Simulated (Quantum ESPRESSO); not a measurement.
**Li2CuO2: which magnetic order is lowest**

Does Li2CuO2 prefer parallel or opposed moments, or none?

Calculated with Quantum ESPRESSO 7.5; LDA; plane waves with GBRV 1.5 LDA potentials, no spin-orbit coupling.

**What experiment says.**

“Oxygen Moment Formation and Canting in Li2CuO2” (2003, arxiv:cond-mat/0308209) quotes from earlier work for Li2CuO2, orthorhombic Immm (polycrystalline, earlier study, 1.5 K): moment (ordered moment attributed solely to Cu) 0.96 ± 0.04 μB [earlier literature powder value; whole moment attributed to Cu, oxygen moment neglected].

## (1) Starting point

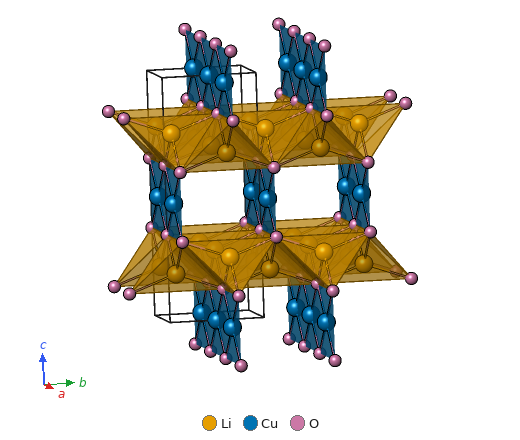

The starting structure, seen slightly off an axis (lithium orange, copper blue, oxygen pink). 2×2×1 cells are drawn. This picture shows the conventional cell, with its axes. Some periodic images of atoms are drawn too.

The cell comes from the Crystallography Open Database.

## (2) Run 1, typed as ferro +

The signs are those of the starting moments on the seeded atoms, the atoms that are given a moment.

pw.in reads:

```
&CONTROL
  calculation = 'scf'
  prefix = 'pwscf'
  outdir = './tmp'
  pseudo_dir = './pseudo'
  disk_io = 'nowf'
/
&SYSTEM
  ibrav = 0
  celldm(1) = 8
  nat = 5
  ntyp = 3
  ecutwfc = 40
  ecutrho = 280
  nbnd = 28
  occupations = 'smearing'
  smearing = 'fd'
  degauss = 0.00367493
  nspin = 2
  starting_magnetization(1) = 0
  starting_magnetization(2) = 0.0526
  starting_magnetization(3) = 0
/
&ELECTRONS
  conv_thr = 1d-08
  electron_maxstep = 150
  mixing_beta = 0.3
/
ATOMIC_SPECIES
Li      6.9400 li_lda_v1.4.uspp.F.UPF
Cu     63.5460 cu_lda_v1.2.uspp.F.UPF
O      15.9990 o_lda_v1.2.uspp.F.UPF
CELL_PARAMETERS alat
  -0.3378145285111    0.4316217144163    1.1075448600666
   0.3378145285111   -0.4316217144163    1.1075448600666
   0.3378145285111    0.4316217144163   -1.1075448600666
ATOMIC_POSITIONS crystal
Li      0.7869000000    0.2869000000    0.5000000000
Li      0.2131000000    0.7131000000    0.5000000000
Cu      0.5000000000    0.0000000000    0.5000000000
O       0.3577000000    0.3577000000    0.0000000000
O       0.6423000000    0.6423000000    0.0000000000
K_POINTS automatic
8 8 8 0 0 0
```

On the command line:

```bash
$ OMP_NUM_THREADS=1 mpirun -n 4 pw.x -nk 4 -in pw.in > pw.out
```

The log of the run:

```text
Program PWSCF v.7.5 starts

     Message from routine setup:
     using ibrav=0 with symmetry is DISCOURAGED, use correct ibrav instead

     K-points division:     npool     =       4
     Subspace diagonalization in iterative solution of the eigenvalue problem:

     G-vector sticks info
     --------------------
     sticks:   dense  smooth     PW     G-vecs:    dense   smooth      PW
     Sum        1741     983    377                26175    11265    2693

     Using Slab Decomposition

     bravais-lattice index     =            0
     lattice parameter (alat)  =       8.0000  a.u.
     unit-cell volume          =     330.7295 (a.u.)^3
     number of atoms/cell      =            5
     number of atomic types    =            3
     number of electrons       =        37.00
     number of Kohn-Sham states=           28
     kinetic-energy cutoff     =      40.0000  Ry
     charge density cutoff     =     280.0000  Ry
     scf convergence threshold =      1.0E-08
     mixing beta               =       0.3000
     number of iterations used =            8  plain     mixing
     Exchange-correlation= SLA  PZ   NOGX NOGC
                           (   1   1   0   0   0   0   0)

     celldm(1)=   8.000000  celldm(2)=   0.000000  celldm(3)=   0.000000
     celldm(4)=   0.000000  celldm(5)=   0.000000  celldm(6)=   0.000000

     crystal axes: (cart. coord. in units of alat)
               a(1) = (  -0.337815   0.431622   1.107545 )
               a(2) = (   0.337815  -0.431622   1.107545 )
               a(3) = (   0.337815   0.431622  -1.107545 )

     reciprocal axes: (cart. coord. in units 2 pi/alat)
               b(1) = ( -0.000000  1.158422  0.451449 )
               b(2) = (  1.480102 -0.000000  0.451449 )
               b(3) = (  1.480102  1.158422  0.000000 )

     PseudoPot. # 1 for Li read from file:
     li_lda_v1.4.uspp.F.UPF
     Pseudo is Ultrasoft, Zval =  3.0
     Generated by new atomic code, or converted to UPF format
     Using radial grid of  751 points,  5 beta functions with:
                l(1) =   0
                l(2) =   0
                l(3) =   0
                l(4) =   1
                l(5) =   1
     Q(r) pseudized with 10 coefficients,  rinner =    1.150   1.150   1.150

     PseudoPot. # 2 for Cu read from file:
     cu_lda_v1.2.uspp.F.UPF
     Pseudo is Ultrasoft + core correction, Zval = 19.0
     Generated by new atomic code, or converted to UPF format
     Using radial grid of  867 points,  6 beta functions with:
                l(1) =   0
                l(2) =   0
                l(3) =   1
                l(4) =   1
                l(5) =   2
                l(6) =   2
     Q(r) pseudized with  8 coefficients,  rinner =    1.150   1.150   1.150
                                                       1.150   1.150

     PseudoPot. # 3 for O  read from file:
     o_lda_v1.2.uspp.F.UPF
     Pseudo is Ultrasoft + core correction, Zval =  6.0
     Generated by new atomic code, or converted to UPF format
     Using radial grid of  737 points,  5 beta functions with:
                l(1) =   0
                l(2) =   0
                l(3) =   1
                l(4) =   1
                l(5) =   2
     Q(r) pseudized with  8 coefficients,  rinner =    0.900   0.900   0.900
                                                       0.900   0.900

     atomic species   valence    mass     pseudopotential
     Li                3.00     6.94000     Li( 1.00)
     Cu               19.00    63.54600     Cu( 1.00)
     O                 6.00    15.99900     O ( 1.00)

     Starting magnetic structure
     atomic species   magnetization
     Li              0.000
     Cu              0.053
     O               0.000

      8 Sym. Ops., with inversion, found

   Cartesian axes

     site n.     atom                  positions (alat units)
         1        Li     tau(   1) = (  -0.0000000   0.4316217   0.6355092  )
         2        Li     tau(   2) = (   0.3378145   0.0000000   0.4720356  )
         3        Cu     tau(   3) = (   0.0000000   0.4316217   0.0000000  )
         4        O      tau(   4) = (   0.0000000  -0.0000000   0.7923376  )
         5        O      tau(   5) = (  -0.0000000  -0.0000000   1.4227521  )

     number of k points=    95  Fermi-Dirac smearing, width (Ry)=  0.0037
                       cart. coord. in units 2pi/alat
        k(    1) = (   0.0000000   0.0000000   0.0000000), wk =   0.0019531
        k(    2) = (   0.1850128   0.1448027   0.0000000), wk =   0.0078125
        k(    3) = (   0.3700255   0.2896054   0.0000000), wk =   0.0078125
        k(    4) = (   0.5550383   0.4344082   0.0000000), wk =   0.0078125
        k(    5) = (  -0.7400511  -0.5792109   0.0000000), wk =   0.0039062
        [... 90 further k-points ...]

     Dense  grid:    26175 G-vectors     FFT dimensions: (  54,  54,  54)

     Smooth grid:    11265 G-vectors     FFT dimensions: (  40,  40,  40)

     Check: negative core charge=   -0.000003
     Generating pointlists ...
     new r_m :   0.1894 (alat units)  1.5155 (a.u.) for type    1
     new r_m :   0.1906 (alat units)  1.5247 (a.u.) for type    2
     new r_m :   0.1894 (alat units)  1.5155 (a.u.) for type    3

     Initial potential from superposition of free atoms

     starting charge      35.0985, renormalised to      37.0000
     Starting wfcs are   31 randomized atomic wfcs

     Self-consistent Calculation

     iteration #  1     ecut=    40.00 Ry     beta= 0.30
     Davidson diagonalization with overlap
     ethr =  1.00E-02,  avg # of iterations =  4.0

     total energy              =    -486.37413080 Ry
     estimated scf accuracy    <      26.05191060 Ry

     total magnetization       =     1.21 Bohr mag/cell
     absolute magnetization    =     1.28 Bohr mag/cell

     iteration #  2     ecut=    40.00 Ry     beta= 0.30
     Davidson diagonalization with overlap
     ethr =  1.00E-02,  avg # of iterations =  3.0

     total energy              =    -496.99394415 Ry
     estimated scf accuracy    <      12.97414411 Ry

     total magnetization       =     0.07 Bohr mag/cell
     absolute magnetization    =     0.08 Bohr mag/cell

     iteration #  3     ecut=    40.00 Ry     beta= 0.30
     Davidson diagonalization with overlap
     ethr =  1.00E-02,  avg # of iterations =  2.0

     total energy              =    -497.04468822 Ry
     estimated scf accuracy    <       3.22178195 Ry

     total magnetization       =     0.15 Bohr mag/cell
     absolute magnetization    =     0.17 Bohr mag/cell

     [... further iterations left out ...]

     iteration # 17     ecut=    40.00 Ry     beta= 0.30
     Davidson diagonalization with overlap
     ethr =  5.04E-09,  avg # of iterations =  2.0

     total energy              =    -496.94418812 Ry
     estimated scf accuracy    <       0.00000021 Ry

     total magnetization       =     0.87 Bohr mag/cell
     absolute magnetization    =     0.95 Bohr mag/cell

     iteration # 18     ecut=    40.00 Ry     beta= 0.30
     Davidson diagonalization with overlap
     ethr =  5.77E-10,  avg # of iterations =  2.9

     total energy              =    -496.94418819 Ry
     estimated scf accuracy    <       0.00000009 Ry

     total magnetization       =     0.87 Bohr mag/cell
     absolute magnetization    =     0.96 Bohr mag/cell

     iteration # 19     ecut=    40.00 Ry     beta= 0.30
     Davidson diagonalization with overlap
     ethr =  2.44E-10,  avg # of iterations =  1.3

     total energy              =    -496.94418819 Ry
     estimated scf accuracy    <       0.00000001 Ry

     total magnetization       =     0.87 Bohr mag/cell
     absolute magnetization    =     0.96 Bohr mag/cell

     iteration # 20     ecut=    40.00 Ry     beta= 0.30
     Davidson diagonalization with overlap
     ethr =  3.92E-11,  avg # of iterations =  2.3

     Magnetic moment per site  (integrated on atomic sphere of radius R)
     atom   1 (R=0.189)  charge=  2.1758  magn=  0.0044
     atom   2 (R=0.189)  charge=  2.1758  magn=  0.0044
     atom   3 (R=0.191)  charge= 16.4344  magn=  0.5003
     atom   4 (R=0.189)  charge=  5.3225  magn=  0.1707
     atom   5 (R=0.189)  charge=  5.3225  magn=  0.1707

     End of self-consistent calculation

     Number of k-points >= 100: set verbosity='high' to print the bands.

     the Fermi energy is     6.6264 ev

!    total energy              =    -496.94418819 Ry
     estimated scf accuracy    <          2.8E-10 Ry
     smearing contrib. (-TS)   =      -0.00056904 Ry
     internal energy E=F+TS    =    -496.94361915 Ry

     The total energy is F=E-TS. E is the sum of the following terms:
     one-electron contribution =    -426.96187156 Ry
     hartree contribution      =     225.62726825 Ry
     xc contribution           =     -59.16834680 Ry
     ewald contribution        =    -236.44066904 Ry

     total magnetization       =     0.87 Bohr mag/cell
     absolute magnetization    =     0.96 Bohr mag/cell

     convergence has been achieved in  20 iterations

=------------------------------------------------------------------------------=
   JOB DONE.
=------------------------------------------------------------------------------=
```

The job ended after 89 s (4 MPI ranks of Arm Neoverse V2, shared host; peak memory 0.52 GiB; 5.9 min of CPU time).

Spin moment in the atom's sphere by atom:

```
atom  spin moment in the atom's sphere (μB)
 Li1                                  0.004
 Li2                                  0.004
 Cu3                                  0.500
  O4                                  0.171
  O5                                  0.171
```

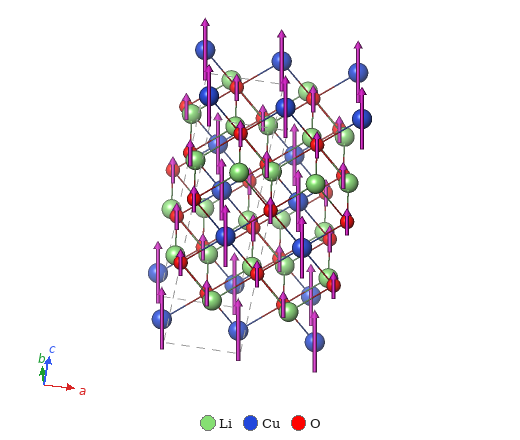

Spin moment in the atom's sphere as arrows, the longest 0.500 μB. Up and down stand for the sign. Arrows give size and sign along the axis of quantisation, drawn up and down the page. Each arrow also spans its atom, so small moments look longer than they are. 2×2×1 conventional cells are drawn. Some periodic images of atoms are drawn too.

Read from the output:

```
smearing term TS       : 0.007742 eV
magnetization          : 0.868 μB
absolute magnetization : 0.955 μB
final state            : ferromagnetic
```

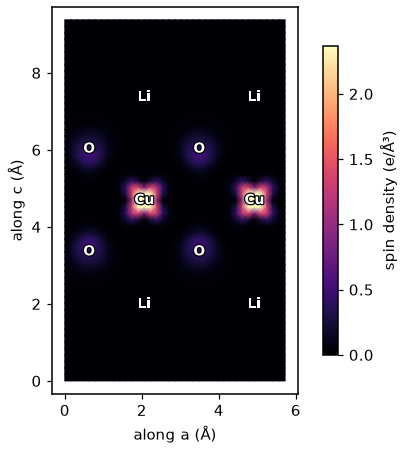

Spin density in the ac plane of the conventional cell at fractional y = 0.000, with atoms of Li and Cu and O within 0.2 Å of it. The map starts off the cell's origin, so that atoms lie inside it.

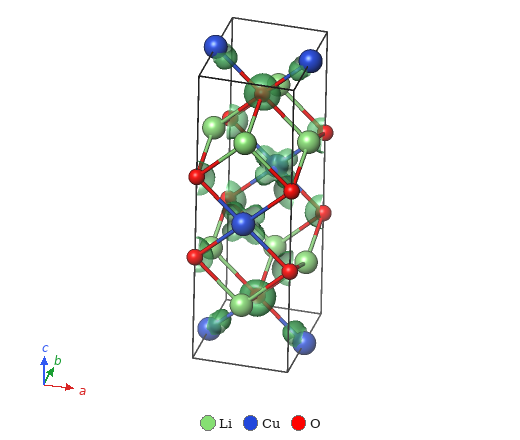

Surface of spin density = 0.1 e/Å³, which holds about 70 % of the integral of its size.

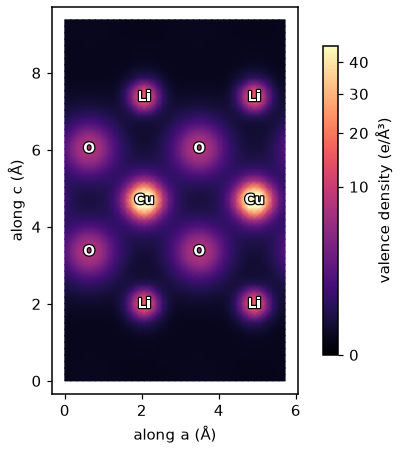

Valence density in the ac plane of the conventional cell at fractional y = 0.000, with atoms of Li and Cu and O within 0.2 Å of it. It is the smooth field of the valence electrons, not physical close to the nuclei. The map starts off the cell's origin, so that atoms lie inside it. The colour scale is stretched toward low values.

[end of part 1 of 2]

[Logs and program files are shortened in this print: banners, set-up blocks, solver, clock and traceback lines can be left out without a mark of their own.]

[Logs are printed without paths, hosts, clocks, repeated set-up lines and the standing remarks that a program may print on its own settings, such as how far it seeks lower states.]

[Hosts, paths, dates, database ids (printed as entryN), source tags and the programs' standing remarks are cut or masked in the printed files.]

[Where a cell is said to come from a database of computed structures, the database is the Materials Project.]
